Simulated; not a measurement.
# Formation energy and levels of the substitutional impurity Al_Zn in ZnO (P6_3mc)

Aim: at which Fermi levels does Al_Zn in ZnO (P6_3mc) change its charge? The model is a cell of 72 host atoms with 1 Zn taken out and 1 Al put in.

Program: an electronic-structure code. Level of theory: place-levels on r2SCAN runs: charge-transition levels and formation energies with image-charge correction and potential alignment at the atomic sites; PAW set soft_1. Results are calculated unless marked as measured.

Experimental background.

For ZnO, wurtzite (bulk crystal), “Band structure of ZnO from resonant x-ray emission spectroscopy” (2008, arxiv:0805.4641) quotes earlier work: band gap (fundamental direct gap at Gamma, experimental literature value) 3.4 eV [Rounded literature value quoted in passing for comparison with theory; sample, method and …].

**1. The structure**

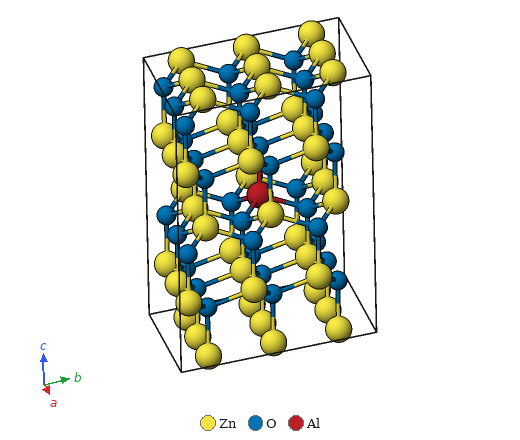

Start, viewed slightly off an axis; zinc yellow, oxygen blue, aluminium red. Some periodic images of atoms are drawn too.

The cell holds 72 atoms: 35 Zn, 36 O and 1 Al. Its edges and angles: a = 9.705 Å, b = 9.705 Å, c = 10.424 Å, α = 90.0°, β = 90.0°, γ = 120.0°. It derives from ZnO (space group P6_3mc). Nearest the centre at fractional (0.444, 0.556, 0.500): Al38 at 0.00 Å, O11 at 1.97 Å, O43 at 1.97 Å, O35 at 1.97 Å, O40 at 1.98 Å, Zn9 at 3.21 Å, Zn41 at 3.21 Å, Zn13 at 3.21 Å.

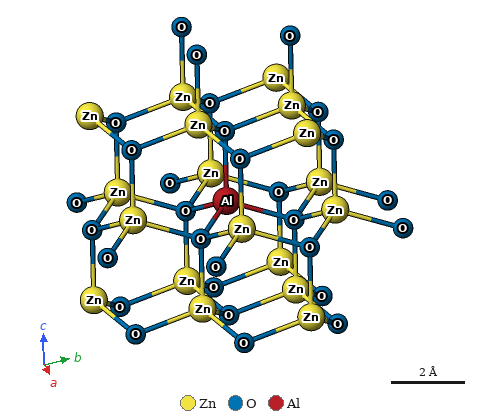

The atoms within 5 Å of the centre.

Structure file:

```xyz
72
Lattice="9.7047 0.0000 0.0000 -4.8523 8.4045 0.0000 0.0000 0.0000 10.4244" Properties=species:S:1:pos:R:3 pbc="T T T"
Zn    1.6174    0.9338    2.6083
Zn    0.0000    1.8677    0.0022
O     1.6174    0.9338    4.5862
O     0.0000    1.8677    1.9801
Zn    1.6174    0.9338    7.8205
Zn    0.0000    1.8677    5.2144
O     1.6174    0.9338    9.7984
O     0.0000    1.8677    7.1923
Zn    0.0000    3.7353    2.6083
Zn   -1.6174    4.6692    0.0022
O     0.0000    3.7353    4.5862
O    -1.6174    4.6692    1.9801
Zn    0.0000    3.7353    7.8205
Zn   -1.6174    4.6692    5.2144
O     0.0000    3.7353    9.7984
O    -1.6174    4.6692    7.1923
Zn   -1.6174    6.5368    2.6083
Zn   -3.2349    7.4707    0.0022
O    -1.6174    6.5368    4.5862
O    -3.2349    7.4707    1.9801
Zn   -1.6174    6.5368    7.8205
Zn   -3.2349    7.4707    5.2144
O    -1.6174    6.5368    9.7984
O    -3.2349    7.4707    7.1923
Zn    4.8523    0.9338    2.6083
Zn    3.2349    1.8677    0.0022
O     4.8523    0.9338    4.5862
O     3.2349    1.8677    1.9801
Zn    4.8523    0.9338    7.8205
Zn    3.2349    1.8677    5.2144
O     4.8523    0.9338    9.7984
O     3.2349    1.8677    7.1923
Zn    3.2349    3.7353    2.6083
Zn    1.6174    4.6692    0.0022
O     3.2349    3.7353    4.5862
O     1.6174    4.6692    1.9801
Zn    3.2349    3.7353    7.8205
Al    1.6174    4.6692    5.2144
O     3.2349    3.7353    9.7984
O     1.6174    4.6692    7.1923
Zn    1.6174    6.5368    2.6083
Zn    0.0000    7.4707    0.0022
O     1.6174    6.5368    4.5862
O     0.0000    7.4707    1.9801
Zn    1.6174    6.5368    7.8205
Zn    0.0000    7.4707    5.2144
O     1.6174    6.5368    9.7984
O     0.0000    7.4707    7.1923
Zn    8.0872    0.9338    2.6083
Zn    6.4698    1.8677    0.0022
O     8.0872    0.9338    4.5862
O     6.4698    1.8677    1.9801
Zn    8.0872    0.9338    7.8205
Zn    6.4698    1.8677    5.2144
O     8.0872    0.9338    9.7984
O     6.4698    1.8677    7.1923
Zn    6.4698    3.7353    2.6083
Zn    4.8523    4.6692    0.0022
O     6.4698    3.7353    4.5862
O     4.8523    4.6692    1.9801
Zn    6.4698    3.7353    7.8205
Zn    4.8523    4.6692    5.2144
O     6.4698    3.7353    9.7984
O     4.8523    4.6692    7.1923
Zn    4.8523    6.5368    2.6083
Zn    3.2349    7.4707    0.0022
O     4.8523    6.5368    4.5862
O     3.2349    7.4707    1.9801
Zn    4.8523    6.5368    7.8205
Zn    3.2349    7.4707    5.2144
O     4.8523    6.5368    9.7984
O     3.2349    7.4707    7.1923
```

Screening for the image-charge correction: ε∞ = (5.30, 5.30, 5.34), ε0 = (10.07, 10.07, 10.93), from a response run on this crystal (DFPT, PBEsol) at that run's own cell.

The cell's shortest repeat is 9.7 Å.

**2. Charge states**

Levels follow from differences of total energies between charge states, each relaxed by itself.

Random displacements of about 0.05 Å break the site symmetry at the start, so that the relaxation can reach a distorted minimum if there is one. Forces are taken at one point at (¼, ¼, ¼). The cell holds 1 electron more than the neutral one, with a uniform background that keeps it neutral on the whole.

The sampling was tested on the host first: at the k-points planned (1x1x1 shifted 0.25 0.25 0.25) its energy lies -0.008 eV an atom from the dense-mesh value, under the bound of 0.02 eV set for this test; that bounds the host's error, not the defect's.

One state's input; the others differ in charge, spin, start and seed, and in occupations where the table says so.

qm1.relax/input.yaml reads:

```yaml
crystal:
  lattice:
    - [3.23489549, 0.0, 0.0]
    - [-1.61744775, 2.80150168, 0.0]
    - [0.0, 0.0, 5.2122085]
  atoms:
    - { symbol: Zn, position: [0.66666667, 0.33333333, 0.50041752] }
    - { symbol: Zn, position: [0.33333333, 0.66666667, 0.00041752] }
    - { symbol: O, position: [0.66666667, 0.33333333, 0.87989248] }
    - { symbol: O, position: [0.33333333, 0.66666667, 0.37989248] }
  supercell: [3, 3, 2]
  defects: [{ substitution: { at: 37, symbol: Al } }]
total_charge: -1
basis:
  ecutwfc: 500
  xc_grid: 2
hamiltonian:
  xc: r2scan
  pseudopotentials: { kind: paw, paw: { folder: soft_1 } }
kpoints:
  mp_grid: { grid: [1, 1, 1], shift: [0.25, 0.25, 0.25] }
scf:
  occupations: { method: fixed }
  max_iter: 80
output:
  forces: true
  charged_corrections: { epsilon: [5.3, 5.3, 5.34], static_epsilon: [10.07, 10.07, 10.93] }
relax:
  f_tol: 0.02
  max_steps: 80
  random_displacement: { amplitude: 0.05, seed: 1236 }
checkpoint:
  write: "../qm1.relax.run"
  compress: false
  write_wavefunctions: true
  write_every: 100000
```

Run with:

```bash
dft run input.yaml --threads 4 --pin off --max-ram 15073MiB --backend cpu --events-out ev --progress --plain --runs-dir out
```

Defect states can disperse in a cell of this size, so the energy is taken again at a 2×2×2 shifted mesh, on the relaxed structure.

The run of this state that the levels use, under r2SCAN:

qm1.point/input.yaml reads:

```yaml
crystal:
  checkpoint: "../qm1.relax.run"
  host: checkpoint
total_charge: -1
basis:
  ecutwfc: 500
  xc_grid: 2
hamiltonian:
  xc: r2scan
  pseudopotentials: { kind: paw, paw: { folder: soft_1 } }
kpoints:
  mp_grid: { grid: [2, 2, 2], shift: [0.5, 0.5, 0.5] }
scf:
  occupations: { method: fermi_dirac, width: 0.01 }
  max_iter: 80
output:
  forces: true
  eigenvalues: true
  charged_corrections:
    epsilon: [5.3, 5.3, 5.34]
    static_epsilon: [10.07, 10.07, 10.93]
    defect_position: [0.444444, 0.555556, 0.500209]
  eigenstates: { localisation: true }
  populations: true
  band_densities: [{ bands: [v1, v1] }, { bands: [c1, c1] }]
  write_density: true
  write_potential: true
  volumetric_format: npy
  elf: true
checkpoint:
  read: "../qm1.relax.run"
  write: "../qm1.point.run"
  compress: false
  write_wavefunctions: false
  write_every: 100000
```

Relaxations under r2SCAN at one point at (¼, ¼, ¼); times on 4 threads of Arm Neoverse V2, shared host:

| charge | moment (μB) | occupations | outcome | steps | largest displacement against the far atoms (Å) | time |
| --- | --- | --- | --- | --- | --- | --- |
| −1 | 0 | fixed | converged | 6 | 0.18 | 2.7 min |
| 0 | 1 | fixed | converged | 6 | 0.18 | 5.8 min |
| +1 | 0 | fixed | converged | 6 | 0.18 | 3.3 min |
| −1 | 2 | fixed | converged | 7 | 0.19 | 8.3 min |

Single points under r2SCAN at a 2×2×2 shifted mesh; times on 4 threads of Arm Neoverse V2, shared host:

| charge | moment (μB) | occupations | outcome | time |
| --- | --- | --- | --- | --- |
| −1 | 0 | fermi-dirac | converged | 2.6 min |
| 0 | 1 | fermi-dirac | converged | 6.2 min |
| +1 | 0 | fermi-dirac | converged | 2.9 min |
| −1 | 2 | fermi-dirac | converged | 8.5 min |

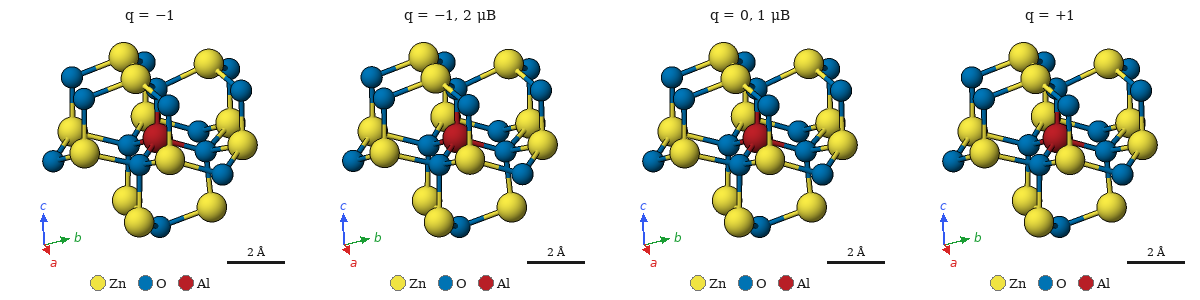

The structures near the centre after relaxation with r2SCAN, by charge.

Distances (Å) from Al38 to the nearest atoms after relaxation with r2SCAN:

| charge | moment (μB) | 1. | 2. | 3. | 4. | 5. | 6. |
| --- | --- | --- | --- | --- | --- | --- | --- |
| −1 | 0 | O 1.79 | O 1.79 | O 1.79 | O 1.79 | Zn 3.20 | Zn 3.20 |
| −1 | 2 | O 1.79 | O 1.79 | O 1.79 | O 1.79 | Zn 3.20 | Zn 3.20 |
| 0 | 1 | O 1.79 | O 1.79 | O 1.79 | O 1.79 | Zn 3.20 | Zn 3.20 |
| +1 | 0 | O 1.80 | O 1.80 | O 1.80 | O 1.80 | Zn 3.20 | Zn 3.20 |

**3. Placing the levels, r2SCAN**

A charged cell interacts with its images and the background, and its potential has another zero than the host's. place-levels removes the first by a point-charge model, screened by the static dielectric constant since the ions have relaxed around the charge, and the second by comparing potentials at atoms far from the defect.

The host is a run of the defect-free crystal in the same cutoffs, grids and k-points, so that basis and sampling errors cancel in part in the differences. The host is run in a cell of 4 atoms on a matching mesh. Its band edges are searched through the zone by a band path, so the gap is smaller than, or equal to, that on the mesh. Chemical potentials are energies per atom of Zn (hcp) and Al (fcc), run with the same functional and cutoff.

levels.point.yaml reads:

```yaml
host:
  run: host.point.run
states: [qm1.point.run, q0_M1.point.run, qp1.point.run, qm1_M2.point.run]
geometry_from:
  qm1.point.run: qm1.relax.run
  q0_M1.point.run: q0_M1.relax.run
  qp1.point.run: qp1.relax.run
  qm1_M2.point.run: qm1_M2.relax.run
  host.point.run: host.relax.run
chemical_potentials:
  Zn:
    energy: -3325.676395
    dataset: "<sha256 of the dataset>"
  Al:
    energy: -540.418346
    dataset: <sha256 of the dataset>
epsilon: [5.3, 5.3, 5.34]
static_epsilon: [10.07, 10.07, 10.93]
vertical:
  - { from: qm1.point.run, to: qm1.point_neutral.run }
  - { from: qp1.point.run, to: qp1.point_neutral.run }
  - { from: qm1_M2.point.run, to: qm1_M2.point_neutral.run }
```

Run with:

```bash
dft place-levels levels.point.yaml -- --threads 4 --pin off --max-ram 15073MiB
```

Numbers of over 12 decimals in the logs are rounded to 6 here.

What it wrote:

```text
[... repeated set-up lines and file paths are left out, and long positions are rounded to six places ...]
(+1/0) 1.255 eV above the valence edge (+2.073 eV without the band-filling correction), in the conduction band
(0/-1) 1.256 eV above the valence edge (+2.333 eV without the band-filling correction), in the conduction band
formation energy of charge +1: -4.924 eV with the Fermi level at the valence edge
formation energy of charge 0: -3.669 eV with the Fermi level at the valence edge
formation energy of charge -1: -2.413 eV with the Fermi level at the valence edge
vertical -1 to 0: no energy, since no alignment is typed
  the change from vertical[0].from (qm1.point.run) to vertical[0].to (qm1.point_neutral.run): by its potential at epsilon [5.3, 5.3, 5.34] it stands at 0.725 0.274 0.394, with an rms radius of about 7.0 Å (3.9 3.9 4.3 Å across the planes of the cell's [...]
vertical +1 to 0: no energy, since no alignment is typed
  the change from vertical[1].from (qp1.point.run) to vertical[1].to (qp1.point_neutral.run): by its potential at epsilon [5.3, 5.3, 5.34] it stands at 0.723 0.277 0.399, with an rms radius of about 7.1 Å (4.0 4.0 4.3 Å across the planes of the cell's [...]
vertical -1 to 0: no energy, since no alignment is typed
  the change from vertical[2].from (qm1_M2.point.run) to vertical[2].to (qm1_M2.point_neutral.run): by its potential at epsilon [5.3, 5.3, 5.34] it stands at 0.496 0.516 0.422, with an rms radius of about 6.9 Å (4.0 4.0 4.0 Å across the planes of the cell's [...]
  edges by r2scan, gap 1.235 eV; the host is sampled to repeats of 19.41 Å
  the defect's cells are sampled to repeats of 19.41 Å, like sampling
  charge +1: -137444.1607 eV with its correction of +0.155 eV, at epsilon [10.07, 10.07, 10.93], aligned at sites: -0.0546 eV, mean over 33 atomic sites at or beyond 4.85 Å from the defect at [0.4444, 0.5556, 0.5002], with +0.000000 for the charge's moments [...]
  charge 0: +0.000 eV for its dipole among its images, +0.000 omitted
  charge -1: -137425.9186 eV with its correction of +0.104 eV, at epsilon [10.07, 10.07, 10.93], aligned at sites: +0.1053 eV, mean over 33 atomic sites at or beyond 4.85 Å from the defect at [0.4444, 0.5556, 0.5002], with +0.000000 for the charge's moments [...]
  charge -1: states[3] (qm1_M2.point.run) stands 1.068 eV higher, with a moment of 2.00 μB against 0.00
  of states[2] (qp1.point.run): it parts from the run at its places by a charge that spreads by about 4 Å along one vector (1.5 Å or more is wide), by its potential at epsilon [5.3, 5.3, 5.34], taken for that of held ions (one typed too small widens it), [...]
  of states[1] (q0_M1.point.run): a band-filling correction moves a carrier to the host's band edge, which changes its energy by -0.819 eV; [...]
  of states[0] (qm1.point.run): it parts from the run at its places by a charge that spreads by about 3.9 Å along one vector (1.5 Å or more is wide), by its potential at epsilon [5.3, 5.3, 5.34], taken for that of held ions (one typed too small widens it), [...]
  of states[3] (qm1_M2.point.run): it parts from the run at its places by a charge that spreads by about 4 Å along one vector (1.5 Å or more is wide), by its potential at epsilon [5.3, 5.3, 5.34], taken for that of held ions (one typed too small widens it), [...]
  of vertical[0].from (qm1.point.run): it parts from the run at its places by a charge that spreads by about 3.9 Å along one vector (1.5 Å or more is wide), by its potential at epsilon [5.3, 5.3, 5.34], taken for that of held ions (one typed too small widens [...]
  of vertical[0].to (qm1.point_neutral.run): its moments are held at its close (magnetization.spin_locking), by a field of 0.275 eV a Bohr magneton, and its energy and levels are of the state that this holds: a run that lets them go can end lower; [...]
  of vertical[1].from (qp1.point.run): it parts from the run at its places by a charge that spreads by about 4 Å along one vector (1.5 Å or more is wide), by its potential at epsilon [5.3, 5.3, 5.34], taken for that of held ions (one typed too small widens [...]
  of vertical[1].to (qp1.point_neutral.run): its moments are held at its close (magnetization.spin_locking), by a field of 0.277 eV a Bohr magneton, and its energy and levels are of the state that this holds: a run that lets them go can end lower; [...]
  of vertical[2].from (qm1_M2.point.run): its displacements don't fall off away from the defect: farther atoms stand 0.012 Å off the host's places. [...]
  of vertical[2].to (qm1_M2.point_neutral.run): its displacements don't fall off away from the defect: farther atoms stand 0.012 Å off the host's places. [...]
```

Run time: 0.41 s. Hardware: 4 threads of Arm Neoverse V2, shared host.

(Continued in part 2 of 2.)

[Logs are printed without paths, hosts, clocks, repeated set-up lines and the standing remarks that a program may print on its own settings, such as how far it seeks lower states.]

[Hosts, paths, dates, database ids (printed as entryN), source tags and the programs' standing remarks are cut or masked in the printed files.]

[Where a table of states has a column of steps, it counts the stored structures, which are thinned; the runs took as many ionic steps or more.]

[A defect's name tells the site on which it was built; relaxed atoms can leave that site.]

[For some hosts the program warned that the k-mesh of the response run may be too coarse for force constants and the static dielectric constant; such warnings are not shown here.]
